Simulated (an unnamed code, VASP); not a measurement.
# ZnS (Sphalerite): VASP beside the unnamed code

Aim: how closely do two programs agree when they are given the same cell, functional and k mesh?

Calculated with the unnamed code; plane waves, with VASP 6.6.1 beside it; elastic constants at LDA.

**1. The structure**

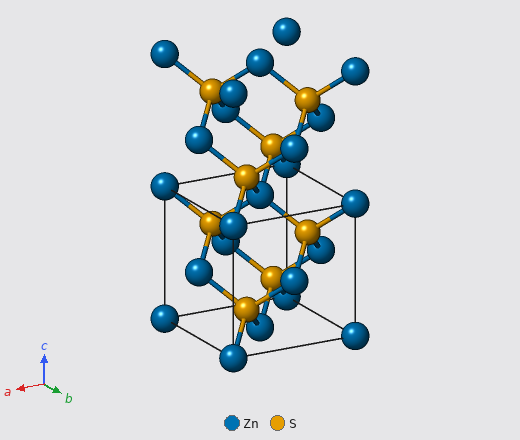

The cell as given, from a free direction (zinc blue, sulfur orange). 1×1×2 cells are drawn. This picture shows the conventional cell, with its axes. Bonds to atoms that aren't drawn are left out. Some periodic images of atoms are drawn too.

As a file:

```cif
data_structure
_symmetry_space_group_name_H-M 'F-43m'
_symmetry_Int_Tables_number 216
_cell_length_a 5.3019
_cell_length_b 5.3019
_cell_length_c 5.3019
_cell_angle_alpha 90.000
_cell_angle_beta 90.000
_cell_angle_gamma 90.000
_cell_volume 149.04
loop_
_atom_site_label
_atom_site_type_symbol
_atom_site_symmetry_multiplicity
_atom_site_Wyckoff_symbol
_atom_site_fract_x
_atom_site_fract_y
_atom_site_fract_z
_atom_site_occupancy
Zn1 Zn 4 a 0.00000 0.00000 0.00000 1
S1 S 4 c 0.25000 0.25000 0.25000 1
```

**2. The unnamed code: elastic constants, LDA**

The unnamed code runs on its default PAW (the set named soft_2) files.

Elastic constants are differences of stresses under small strains, so they test the stress and the mesh.

input.yaml reads:

```yaml
crystal:
  lattice:
    - [0.0, 2.6509680337, 2.6509680337]
    - [2.6509680337, 0.0, 2.6509680337]
    - [2.6509680337, 2.6509680337, 0.0]
  atoms:
    - { symbol: Zn, position: [0.0, 0.0, 0.0] }
    - { symbol: S, position: [0.75, 0.75, 0.75] }
hamiltonian:
  xc: lda
  pseudopotentials: { kind: paw }
kpoints:
  mp_grid: { grid: [8, 8, 8] }
scf:
  occupations: { method: gaussian, width: 0.03 }
elastic:
  mode: relaxed_ion
  stencil: two_point
output:
  forces: true
  stress: true
```

The run is started by

```console
$ dft run input.yaml --threads 4 --pin off --max-ram 9216MiB --backend cpu --events-out ev --progress --plain --runs-dir out
```

Numbers of over 12 decimals in the logs are rounded to 6 here.

Log:

```text
Engine: dft, aarch64-unknown-linux-gnu
Pseudopotentials: kind: paw
Pseudopotential: Zn, paw, valence charge 12, recommended cutoff 420 eV (normal), Zn.paw
Pseudopotential: S, paw, valence charge 6, recommended cutoff 420 eV (normal), S.paw
Functional definition: SPW92
  exchange = slater_x
  correlation = pw_c
Crystal: 2 atoms, lattice volume = 37.260 Å³
Basis set: ecut = 420 eV, 725 PW (Γ)
Bands: 13, of which v1, the nominal top of the filled ones, is band 9 counted from 1 (8 counted from 0)
Symmetry: 24 space group operations
Space group: F-43m (ITA 216), of the structure as read, at distance tolerance 3.3e-5 Å
k-points: 29 of 512 (time reversal used)
Non-local potential: Zn, projectors of the file, l = 0: 2, l = 1: 2, l = 2: 3, l = 3: 1
Non-local potential: S, projectors of the file, l = 0: 2, l = 1: 2, l = 2: 2
PAW form: soft (Blöchl's): semilocal exchange-correlation on the pseudo side does not see the compensation charge
PAW frozen core: Zn, regenerated for the run's functional, and the local potential with it (the file was generated under x = pbe(κ = 0.804, μ = 0.219515), c = pbe(β = 0.066725))
PAW frozen core: S, regenerated for the run's functional, and the local potential with it (the file was generated under x = pbe(κ = 0.804, μ = 0.219515), c = pbe(β = 0.066725))
PAW one-centre angular grid: Zn, 590 points (default); XC on 64 Gauss nodes
PAW one-centre angular grid: S, 110 points (default); XC on 64 Gauss nodes
Initial density: superposition of atomic densities (neutral atoms: chi_scale 0, normalization atom), corrected by the library's trained network
Initial wavefunctions: pseudopotential atomic-orbital guess
Functional: x = slater, c = lda
SCF iter   1: F=—  HF=-4117.444766 eV  |F-HF|=—  |Δ(HF+E_count)|=         —  Δρ=7.13e-3  dr2=1.70e-2  ethr=1.77e-3  ⟨swp⟩=5.7  Hψ=2255  notcnv=0
preconditioner: auto → none  [insulator: Δε(μ)=2.045 eV  Ē_g=12.407 eV  σ=0.030 eV  W_gap=1.00  n_scr=14 (ndim 8)  ℏωp=25.8 eV  f_vac=0.018  D(μ)=0.00/eV (n_scr^D=0)  ε∞_Penn≈5.3]
SCF iter   2: F=—  HF=-4117.439279 eV  |F-HF|=—  |Δ(HF+E_count)|=   5.49e-3  Δρ=2.34e-3  dr2=9.70e-4  ethr=9.45e-5  ⟨swp⟩=3.0  Hψ=974  notcnv=0
SCF iter   3: F=—  HF=-4117.439003 eV  |F-HF|=—  |Δ(HF+E_count)|=   2.76e-4  Δρ=1.19e-3  dr2=2.30e-4  ethr=5.39e-6  ⟨swp⟩=2.1  Hψ=641  notcnv=0
SCF iter   4: F=—  HF=-4117.438991 eV  |F-HF|=—  |Δ(HF+E_count)|=   1.21e-5  Δρ=5.67e-4  dr2=8.80e-5  ethr=1.28e-6  ⟨swp⟩=2.0  Hψ=609  notcnv=0
SCF iter   5: F=—  HF=-4117.438944 eV  |F-HF|=—  |Δ(HF+E_count)|=   4.72e-5  Δρ=3.27e-5  dr2=4.27e-7  ethr=4.89e-7  ⟨swp⟩=2.0  Hψ=609  notcnv=0
SCF iter   6: F=—  HF=-4117.438945 eV  |F-HF|=—  |Δ(HF+E_count)|=   1.01e-6  Δρ=8.53e-6  dr2=1.23e-8  ethr=2.37e-9  ⟨swp⟩=2.4  Hψ=646  notcnv=0
SCF iter   7: F=—  HF=-4117.438945 eV  |F-HF|=—  |Δ(HF+E_count)|=   4.19e-9  Δρ=1.47e-6  dr2=3.32e-10  ethr=6.86e-11  ⟨swp⟩=2.1  Hψ=556  notcnv=0
SCF iter   8: F=—  HF=-4117.438945 eV  |F-HF|=—  |Δ(HF+E_count)|=  1.91e-11  Δρ=7.77e-8  dr2=1.51e-12  ethr=1.84e-12  ⟨swp⟩=2.0  Hψ=607  notcnv=0
SCF iter   9: F=-4117.438945 eV  HF=-4117.438945 eV  |F-HF|=9.09e-13  |Δ(HF+E_count)|=    0.00e0  Δρ=1.17e-8  dr2=2.98e-14  ethr=1.00e-12  ⟨swp⟩=4.9  Hψ=1358  notcnv=0
SCF 1 converged in 9 iterations: F = -4117.438945 eV  dr2 = 2.98e-14
  greatest PAW one-centre occupation: 0.983 electrons in one spin orbital (limit 2), on the Zn atom at site 0 (counted from 0), in its partial waves of l = 2
Crystal: 2 atoms, lattice volume = 37.186 Å³
Symmetry: 8 space group operations
k-points: 59 of 512 (time reversal used)
Initial density: handed on by an earlier stage of this run
Initial wavefunctions: those handed on with the density
iter 1 solved again at ethr=3.83e-8 eV; its pass at ethr=3.10e-3 eV (dr2=6.90e-6 eV) is discarded
SCF iter   1: F=—  HF=-4117.439012 eV  |F-HF|=—  |Δ(HF+E_count)|=         —  Δρ=1.41e-4  dr2=6.21e-6  ethr=3.83e-8  ⟨swp⟩=2.4  Hψ=5372  notcnv=0
preconditioner: auto → none  [insulator: Δε(μ)=2.117 eV  Ē_g=12.428 eV  σ=0.030 eV  W_gap=1.00  n_scr=14 (ndim 8)  ℏωp=25.8 eV  f_vac=0.011  D(μ)=0.00/eV (n_scr^D=0)  ε∞_Penn≈5.3]
SCF iter   2: F=—  HF=-4117.439011 eV  |F-HF|=—  |Δ(HF+E_count)|=   1.47e-6  Δρ=4.84e-5  dr2=7.90e-7  ethr=3.45e-8  ⟨swp⟩=2.7  Hψ=1250  notcnv=0
SCF iter   3: F=—  HF=-4117.439010 eV  |F-HF|=—  |Δ(HF+E_count)|=   5.38e-7  Δρ=4.28e-5  dr2=3.52e-7  ethr=4.39e-9  ⟨swp⟩=2.0  Hψ=1239  notcnv=0
SCF iter   4: F=—  HF=-4117.439010 eV  |F-HF|=—  |Δ(HF+E_count)|=   9.75e-8  Δρ=6.14e-6  dr2=8.13e-9  ethr=1.96e-9  ⟨swp⟩=2.1  Hψ=1130  notcnv=0
SCF iter   5: F=—  HF=-4117.439010 eV  |F-HF|=—  |Δ(HF+E_count)|=   3.91e-9  Δρ=1.85e-6  dr2=6.10e-10  ethr=4.52e-11  ⟨swp⟩=2.0  Hψ=1240  notcnv=0
SCF iter   6: F=—  HF=-4117.439010 eV  |F-HF|=—  |Δ(HF+E_count)|=  8.19e-12  Δρ=2.08e-7  dr2=6.83e-12  ethr=3.39e-12  ⟨swp⟩=2.1  Hψ=1244  notcnv=0
SCF iter   7: F=-4117.439010 eV  HF=-4117.439010 eV  |F-HF|=0.00e0  |Δ(HF+E_count)|=  1.82e-12  Δρ=1.75e-8  dr2=6.67e-14  ethr=1.00e-12  ⟨swp⟩=3.1  Hψ=3266  notcnv=0
SCF 2 converged in 7 iterations: F = -4117.439010 eV  dr2 = 6.67e-14
Crystal: 2 atoms, lattice volume = 37.335 Å³
iter 1 solved again at ethr=4.14e-10 eV; its pass at ethr=3.10e-3 eV (dr2=7.45e-8 eV) is discarded
[...]
SCF iter   6: F=—  HF=-4117.438909 eV  |F-HF|=—  |Δ(HF+E_count)|=   1.22e-8  Δρ=2.97e-6  dr2=1.83e-9  ethr=1.57e-10  ⟨swp⟩=2.0  Hψ=1995  notcnv=0
SCF iter   7: F=—  HF=-4117.438909 eV  |F-HF|=—  |Δ(HF+E_count)|=  5.15e-10  Δρ=5.03e-7  dr2=5.12e-11  ethr=1.01e-11  ⟨swp⟩=2.1  Hψ=1859  notcnv=0
SCF iter   8: F=—  HF=-4117.438909 eV  |F-HF|=—  |Δ(HF+E_count)|=  1.55e-11  Δρ=1.07e-7  dr2=4.23e-12  ethr=2.84e-13 (applied; sched 1.00e-12)  ⟨swp⟩=2.0  Hψ=1956  notcnv=0
SCF iter   9: F=-4117.438909 eV  HF=-4117.438909 eV  |F-HF|=1.82e-12  |Δ(HF+E_count)|=  9.09e-13  Δρ=1.49e-8  dr2=4.79e-14  ethr=1.00e-12  ⟨swp⟩=3.0  Hψ=5338  notcnv=0
SCF 4 converged in 9 iterations: F = -4117.438909 eV  dr2 = 4.79e-14
relax step   1: F+E_penalty+E_count = -4117.43890911 eV  Δ(F+E_penalty+E_count) = +0.000e0 eV  max|allowed force component| = 1.321e-2 eV/Å  Δτ_max = 0.0000 Å  (9 SCF iters, accepted)
[...]
relax step   2: F+E_penalty+E_count = -4117.43891607 eV  Δ(F+E_penalty+E_count) = -6.953e-6 eV  max|allowed force component| = 9.075e-3 eV/Å  Δτ_max = 0.0003 Å  (7 SCF iters, accepted)
[...]
relax step   3: F+E_penalty+E_count = -4117.43892227 eV  Δ(F+E_penalty+E_count) = -6.208e-6 eV  max|allowed force component| = 5.044e-8 eV/Å  Δτ_max = 0.0007 Å  (7 SCF iters, accepted)
[...]
relax step   1: F+E_penalty+E_count = -4117.43890912 eV  Δ(F+E_penalty+E_count) = +0.000e0 eV  max|allowed force component| = 1.321e-2 eV/Å  Δτ_max = 0.0000 Å  (9 SCF iters, accepted)
[...]
relax step   2: F+E_penalty+E_count = -4117.43892228 eV  Δ(F+E_penalty+E_count) = -1.316e-5 eV  max|allowed force component| = 3.411e-8 eV/Å  Δτ_max = 0.0010 Å  (8 SCF iters, accepted)
iter 1 solved again at ethr=1.00e-12 eV; its pass at ethr=3.10e-3 eV (dr2=9.37e-15 eV) is discarded
SCF iter   1: F=—  HF=-4117.438922 eV  |F-HF|=—  |Δ(HF+E_count)|=         —  Δρ=2.75e-9  dr2=9.53e-16  ethr=1.00e-12  ⟨swp⟩=2.1  Hψ=8356  notcnv=0
SCF iter   2: F=-4117.438922 eV  HF=-4117.438922 eV  |F-HF|=0.00e0  |Δ(HF+E_count)|=    0.00e0  Δρ=1.38e-9  dr2=3.22e-16  ethr=1.00e-12  ⟨swp⟩=4.0  Hψ=4059  notcnv=0
SCF 10 converged in 2 iterations: F = -4117.438922 eV  dr2 = 3.22e-16
SCF converged after 9 iterations
Free energy (F): -4117.438945 eV
Harris-Foulkes:  -4117.438945 eV  (|F-HF|=9.09e-13)
Internal energy: -4117.438945 eV  (E = F + TS)
E sigma→0 (E₀):  -4117.438945 eV
Fermi energy:    7.331771 eV
--- Per-component energies (eV) ---
  E_band       = 8.331927
  E_kinetic    = 240.173854
  E_local      = -2008.312814  (includes V_loc(G=0)·N_el)
  E_nonlocal   = 645.950892
  E_hartree    = 837.820941
  E_xc         = -232.553929
  E_vxc        = -142.258385  (∫ρ·V_xc dr)
  E_paw        = -2324.720625  (= ΣΔE_a)
  E_vpaw       = -402.863133  (= ΣTr[D̂ρ^β])
  E_aug_tail   = -0.000365  (compensation charges beyond the density's cutoff)
  E_ewald      = -1277.507238
  E_core_change = 1.710339  (= ΣΔE_core)
  E_smearing   = -0.000000  (= −TS)
  E_closure    = 0.000000  (closes the sum)
  Σ components = -4117.438945   (vs F -4117.438945, Δ=0.00e0)
--- Forces (eV/Å), atoms counted from 1 ---
  atom   1  Zn    -0.00000000    -0.00000000     0.00000000
  atom   2  S      0.00000000    -0.00000000    -0.00000000
  max |Σ_I F_I| component: 3.70e-17 eV/Å
--- Stress (GPa, compression-positive) ---
       -0.253296       0.000000      -0.000000
       -0.000000      -0.253296       0.000000
       -0.000000       0.000000      -0.253296
  P = ⅓ Tr σ = -0.2533 GPa (-2.533 kbar)
--- Band table (eV; the first three rows and the last of 29) ---
  k-point 0: bands = [... 5 lower, 0.0969, 6.2755, 6.2755, 6.2755, 8.3876, 12.4493, 12.4493, 12.4493]
  k-point 1: bands = [... 5 lower, 0.0947, 5.0744, 6.1090, 6.1090, 9.2302, 12.3842, 12.7232, 12.7232]
  k-point 2: bands = [... 5 lower, 0.0981, 3.2302, 5.7506, 5.7506, 9.6982, 13.1135, 13.1135, 13.1419]
  k-point 28: bands = [... 5 lower, 0.5688, 1.3161, 3.1832, 3.2758, 11.7806, 12.4183, 14.0550, 14.2371]
--- Elastic constants: 2 strain directions × 2 members + reference (group order 24) ---
  dense FFT box of the reference and of every strained cell: 27×27×27
  strains applied: 11, 23; error gains: componentwise 1.00 (the most a stress slope's error grows in a printed constant), spectral 1.73 (1 for all six strains in a standard setting)
  C = ∂σ_k/∂η_j (tension-positive GPa; Voigt order 11 22 33 23 13 12):
       115.720     70.216     70.216      0.000      0.000      0.000
        70.216    115.720     70.216      0.000     -0.000     -0.000
        70.216     70.216    115.720      0.000     -0.000     -0.000
        -0.000      0.000      0.000     52.026     -0.000     -0.000
        -0.000     -0.000      0.000      0.000     52.026      0.000
        -0.000      0.000      0.000     -0.000      0.000     52.026
  reference stress σ⁰ (GPa):      0.253      0.253      0.253     -0.000      0.000     -0.000
  C* (energy form; C + prestress term) asymmetry max|C*_kj − C*_jk| = 1.421e-14 GPa — a small one proves nothing (zero by symmetry where the batch's group is 432, −43m or m−3m); a large one is finite-difference/SCF noise where every solve meets its electron count
  moduli (Voigt/Reuss/Hill, GPa): K = 85.38/85.38/85.38   G = 40.32/34.35/37.33   E = 97.75   ν = 0.309
  mechanically stable: yes (min eigenvalue of sym C = 45.50 GPa)
  strain η (Voigt 11):  stress-route row diagonal C_11 = 115.72 GPa, energy-path curvature d²(F+E_count+ΔE)/dδ²/Ω₀ = 115.96 GPa
         δ    σ_11 (GPa)             F (eV)   n_scf  n_hpsi   n_pw
    -2.000e-3       0.0214       -4117.4390103       7   15299    743   relax 0 steps, max|allowed force component| 5.55e-17 eV/Å
     2.000e-3       0.4843       -4117.4387720       5   11988    745   relax 0 steps, max|allowed force component| 5.55e-17 eV/Å
  strain η (Voigt 23):  stress-route row diagonal C_44 = 52.03 GPa, energy-path curvature d²(F+E_count+ΔE)/dδ²/Ω₀ = 52.15 GPa
         δ    σ_23 (GPa)             F (eV)   n_scf  n_hpsi   n_pw
    -2.000e-3      -0.1041       -4117.4389223       2   13430    745   relax 3 steps, max|allowed force component| 5.04e-8 eV/Å
     2.000e-3       0.1040       -4117.4389223       2   13309    745   relax 2 steps, max|allowed force component| 3.41e-8 eV/Å
```

Elapsed: 17 s, on 4 threads of Arm Neoverse N1, shared host; peak memory 0.38 GiB; 63 s of CPU time.

(Continued in part 2 of 2.)

[Lines on the potential files, build, host, timing and source positions are cut from VASP's logs without a mark.]

[Logs are printed without paths, hosts, clocks, repeated set-up lines and the standing remarks that a program may print on its own settings, such as how far it seeks lower states.]

[Hosts, paths, dates, database ids (printed as entryN), source tags and the programs' standing remarks are cut or masked in the printed files.]
